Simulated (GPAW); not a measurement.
# Energy-loss spectra of IF (model structure) at finite momentum

What would EELS show for IF (model structure) at finite q? The structure is a model built here, which may or may not match a known phase. It was built so: All Br replaced by I and Cl replaced by F in the Cmc2_1 structure of BrCl. The cell given below was relaxed beforehand with the unnamed code.

Method: DFT, revPBE, plane-wave PAW (GPAW data sets), scalar-relativistic, RPA, finite momentum transfer, in GPAW 26.7.0.

## Step 1: The structure

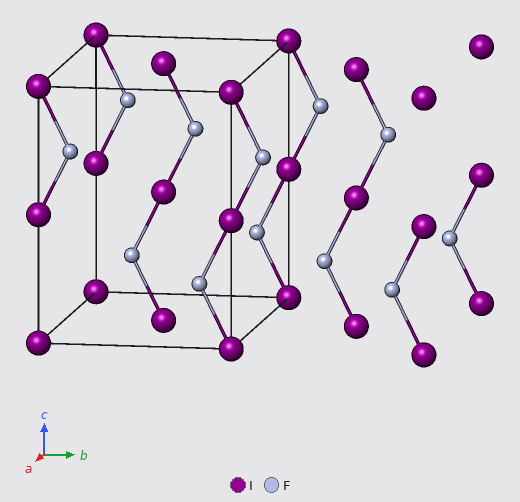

Start, viewed slightly off an axis; iodine purple, fluorine light blue. 1×2×1 cells are drawn. This picture shows the conventional cell, with its axes. Bonds to atoms that aren't drawn are left out. Some periodic images of atoms are drawn too.

As a file:

```cif
data_structure
_symmetry_space_group_name_H-M 'Cmcm'
_symmetry_Int_Tables_number 63
_cell_length_a 9.4909
_cell_length_b 5.8982
_cell_length_c 7.8331
_cell_angle_alpha 90.000
_cell_angle_beta 90.000
_cell_angle_gamma 90.000
_cell_volume 438.49
loop_
_atom_site_label
_atom_site_type_symbol
_atom_site_symmetry_multiplicity
_atom_site_Wyckoff_symbol
_atom_site_fract_x
_atom_site_fract_y
_atom_site_fract_z
_atom_site_occupancy
I1 I 4 a 0.50000 0.50000 0.50000 1
F1 F 4 c 0.50000 0.33486 0.25000 1
```

## Step 2: Bands for the response

The response needs many more empty bands than the density does.

This step: DFT, revPBE, plane-wave PAW (GPAW data sets), scalar-relativistic, bands at fixed density (GPAW 26.7.0).

Input file nscf.py:

```python
from ase.dft.bandgap import bandgap
from gpaw import GPAW, FermiDirac

calc = GPAW('gs.gpw').fixed_density(kpts={'size': (6, 6, 4), 'gamma': True}, nbands=36, convergence={'bands': 30},
                                    occupations=FermiDirac(0.001), txt='nscf.txt')
print('gap (eV)', bandgap(calc, output=None)[0])
print('direct gap (eV)', bandgap(calc, direct=True, output=None)[0])
calc.write('full.gpw', mode='all')
```

The run is started by

```bash
$ OMP_NUM_THREADS=1 python nscf.py
```

Numbers of over 12 decimals in the logs are rounded to 6 here.

The program printed:

```text
Diagonalizing LCAO Hamiltonian
Converting LCAO to pw mode
convergence criteria:
- Maximum integral of absolute [eigenst]ate change: 4e-08 eV^2 / valence electron
maximum number of iterations: 150

SCF iterations
|iter     |      energy | eigst |  dens |
|iter:   1||             | +2.66 |       |
|iter:   2||             | +1.52 |       |
|iter:   3||             | +0.35 |       |
[...]
|iter:   9||             | -5.99 |       |
|iter:  10||             | -7.02 |       |
|iter:  11||             | -7.78c|       |
SCF steps: 11
  __  _  _
 | _ |_)|_||  |
 |__||  | ||/\| - 26.7.0

Versions:
  Python: 3.12.14
  ASE:    3.29.0
  Numpy:  2.5.5
  Scipy:  1.18.1
  Libxc:  7.0.0

Input parameters:
  mode=PW(ecut=500.0),
  convergence={'bands': 30},
  gpts=array([30, 30, 42]),
  kpts=MonkhorstPack(size=(6, 6, 4), gamma=True),
  maxiter=150,
  nbands=36,
  occupations=Occupations(name='fermi-dirac', width=0.001, fixmagmom=False),
  parallel={},
  xc=XC(name='revPBE')

--- standard output ---
gap (eV) 1.115859
direct gap (eV) 1.115859
```

Elapsed: 2.2 min, on 1 thread of Arm Neoverse V2, shared host; peak memory 0.41 GiB.

This step gave:

| Property | Result |
| --- | --- |
| gap on the k-mesh | 1.116 eV |
| direct gap on the mesh | 1.116 eV |

## Step 3: Loss at finite momentum

At finite momentum transfer the loss function −Im 1/ε shows plasmons and single-particle transitions.

This step: DFT, revPBE, plane-wave PAW (GPAW data sets), scalar-relativistic, RPA, finite momentum transfer (GPAW 26.7.0).

Input file eels.py:

```python
import numpy as np
from gpaw.response.df import DielectricFunction

df = DielectricFunction('full.gpw', frequencies={'type': 'nonlinear', 'domega0': 0.03, 'omega2': 8},
                        ecut=80,
                        eta=0.1,
                        nbands=30,
                        txt='df.txt')
for i, q_c in enumerate([[0.0000000000, 0.0000000000, 0.2500000000], [0.0000000000, 0.0000000000, 0.5000000000], [0.0000000000, 0.0000000000, 0.7500000000], [0.0000000000, 0.0000000000, 1.0000000000]]):
    df.get_eels_spectrum(xc='RPA', q_c=np.array(q_c), filename=f'eels_{i}.csv')
```

The run is started by

```bash
$ OMP_NUM_THREADS=1 python eels.py
```

The program printed:

```text
Using integrator: PointIntegrator
NonLinearFrequencyDescriptor(from 0.000 to 36.497 eV, 422 points)
Nonperiodic BCs:  [False False False]
Using integrator: PointIntegrator
NonLinearFrequencyDescriptor(from 0.000 to 36.497 eV, 422 points)
Nonperiodic BCs:  [False False False]

Calculating chi0 body with:
    Ground state adapter containing:
    Number of spins: 1
    Number of kpoints: 144
    Number of irreducible kpoints: 47
    Number of completely occupied states: 14
    Number of partially occupied states: 14

    Linear response parametrization:
    q_c: [0.0, 0.0, 0.25]
    Number of frequency points: 422
    Planewave cutoff: 80.0
    Number of bands: 30
    Number of planewaves: 355
    Broadening (eta): 0.1

Integrating chi0 body.

Symmetries of q_c:
    Direct symmetries (Uq -> q): 2
    Indirect symmetries (TUq -> q): 0
In total 2 allowed symmetries.

84 groups of equivalent kpoints. 41.666667% reduction.

Integral kind: spectral function
```

Elapsed: 2.4 min, on 1 thread; peak memory 2.6 GiB.

Read-outs, printed or worked out from the files:

* centre of weight of the strongest loss peak in the window: 2.131 eV

The loss function −Im 1/ε(q,E) has structure finer than the step of the table below, so its rows give means over 0.5 eV, whole bins alone (the curve runs from 0 to 5.17 eV). Peaks (eV: height): q = 0.20 Å⁻¹ 2.13: 0.371, 3.14: 0.153; q = 0.40 Å⁻¹ 1.66: 0.101, 1.99: 0.104, 2.24: 0.113, 2.90: 0.0544, 3.26: 0.0725, 4.02: 0.0579, 4.42: 0.0887; q = 0.60 Å⁻¹ 1.56: 0.0493, 2.13: 0.0889, 4.56: 0.193.

The momentum lies along (0.00, 0.00, 1.00); shown as far as the bands summed reach, 5 eV; sum at mesh points, not converged in k. Table of loss function −Im 1/ε(q,E) by energy loss; means over each step:

```csv
energy loss (eV),q = 0.20 Å⁻¹,q = 0.40 Å⁻¹,q = 0.60 Å⁻¹
0.5,0.00196,0.00157,9.4e-4
1.0,0.00552,0.00524,0.00341
1.5,0.0285,0.0495,0.0291
2.0,0.187,0.0901,0.0466
2.5,0.0638,0.0382,0.0134
3.0,0.120,0.0465,0.00719
3.5,0.0360,0.0287,0.00653
4.0,0.0258,0.0394,0.0284
4.5,0.0219,0.0481,0.0992
```

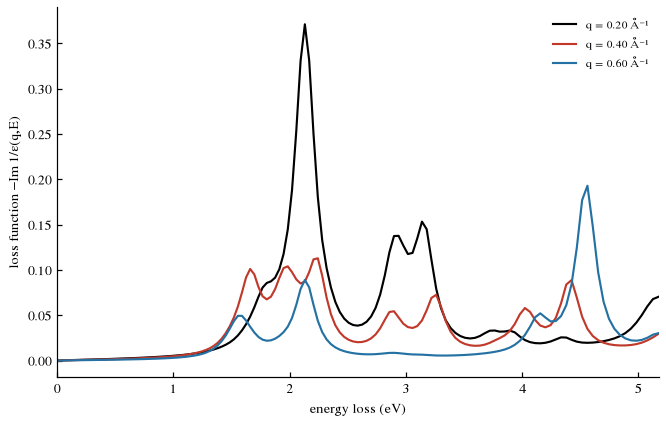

Loss function −Im 1/ε(q,E) against energy loss.

## Step 4: Outcome

- centre of weight of the strongest loss peak in the window (loss at finite momentum, q = 0.20 per Å): 2.13 eV

At q = 0.20 Å⁻¹ the loss function has distinct maxima near 2.1 eV, 2.9 eV and 3.1 eV. Heights and fine structure depend on the k-mesh and the broadening typed. Spin-orbit coupling is left out although heavy atoms are present. The window ends at 5 eV, and stronger loss can lie above it. Excitons are missing, and the revPBE gap sets the onset of loss too low as a rule. Besides steps told in other documents, this task had 1 run with a known fault of program or setting; those not told in a step above aren't shown.

[Machine, clock and banner lines and Python warnings are left out of the logs.]

[Logs are printed without paths, hosts, clocks, repeated set-up lines and the standing remarks that a program may print on its own settings, such as how far it seeks lower states.]

[Hosts, paths, dates, database ids (printed as entryN), source tags and the programs' standing remarks are cut or masked in the printed files.]
